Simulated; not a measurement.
**SmS: density, localisation and related maps**

```yaml
crystal:
  lattice:
    - [5.88000, 0.00000, 0.00000]
    - [0.00000, 5.88000, 0.00000]
    - [0.00000, 0.00000, 5.88000]
  atoms:
    - { symbol: Sm, position: [0.50000, 0.00000, 0.00000] }
    - { symbol: Sm, position: [0.00000, 0.50000, 0.00000] }
    - { symbol: Sm, position: [0.00000, 0.00000, 0.50000] }
    - { symbol: Sm, position: [0.50000, 0.50000, 0.50000] }
    - { symbol: S, position: [0.00000, 0.00000, 0.00000] }
    - { symbol: S, position: [0.50000, 0.50000, 0.00000] }
    - { symbol: S, position: [0.50000, 0.00000, 0.50000] }
    - { symbol: S, position: [0.00000, 0.50000, 0.50000] }
```

Space group Fm-3m; computed pressure about −5 GPa in this cell; the SCF solution may not be the lowest one; site moments Sm: +5.7 μB (×4) in one cell of 8 atoms, with smaller moments on other sites: S (up to −0.06 μB) (parallel moments, as they must be, since the calculation's own cell holds one magnetic site); no Hubbard U on the f states and no spin–orbit coupling; spin-polarised.

Method: Kohn-Sham DFT of a periodic cell, PBEsol, all-electron PAW datasets made for the crystal.

In a PAW calculation such maps are meaningful between the atoms, not at the nuclei.

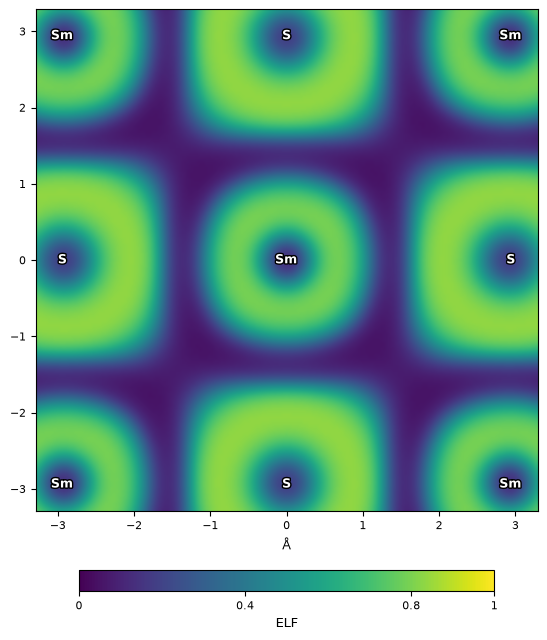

Figure 1. Electron localisation function on the (100) plane of the conventional cell.

Q: What do the fields say about this system?

A:
- The section cuts through Sm and S sites.
- Sm–S (2.94 Å): the ELF peaks at about 0.85 in the valence shell of S, 0.9 Å from its nucleus, and drops to about 0.15 between the two atoms; no shared electron pair shows on this line.
- The features right at Sm lie inside the PAW spheres, where the map follows smoothed inner orbitals and isn't to be read closely.

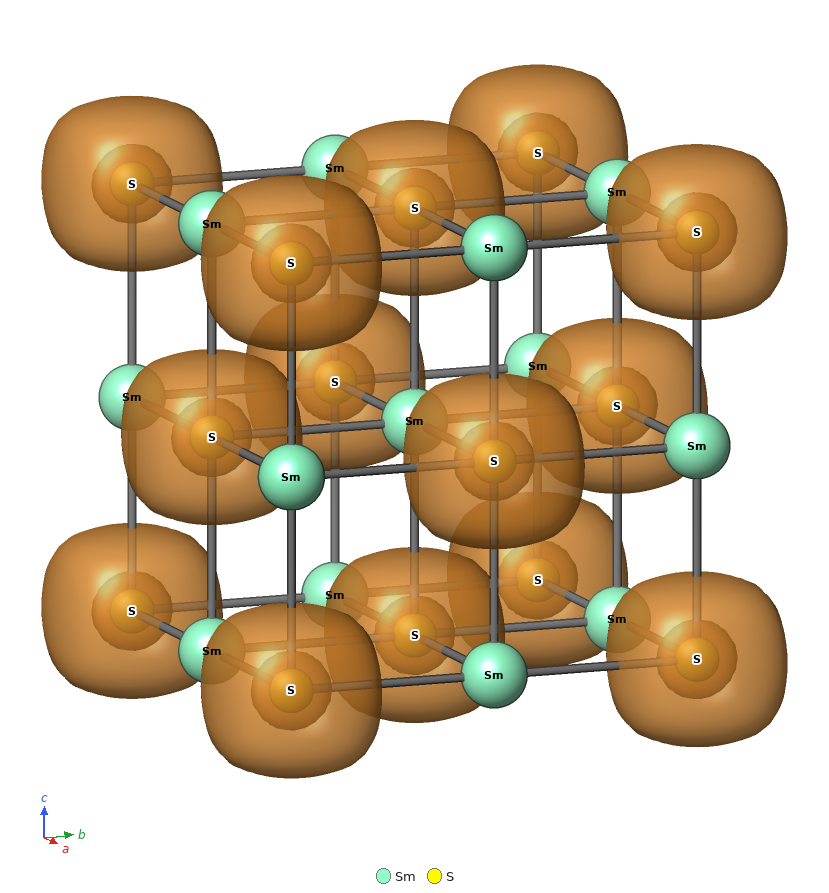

Figure 2. Isosurface of the electron localisation function at 0.7 (orange), seen slightly off an axis. Core shells are left out. Sticks mark near contacts.

Q: Where are the electrons localised?

A: At this value the surface marks out four regions wrapped around S (the valence shell of each), counted in one cell of 8 atoms. Any copies at cell faces, edges or corners count once.

Timing: the PBEsol band structure behind this (2 atoms in its input) took 23 s of wall time on 2 threads of Arm Neoverse V1, with a peak memory of 0.62 GiB. Launch command: `dft run input.yaml --threads 2 --pin off --max-ram 6144MiB --backend cpu --events-out ev --progress --plain --runs-dir out`. The host was shared, so the time is rough. The program was a development build.
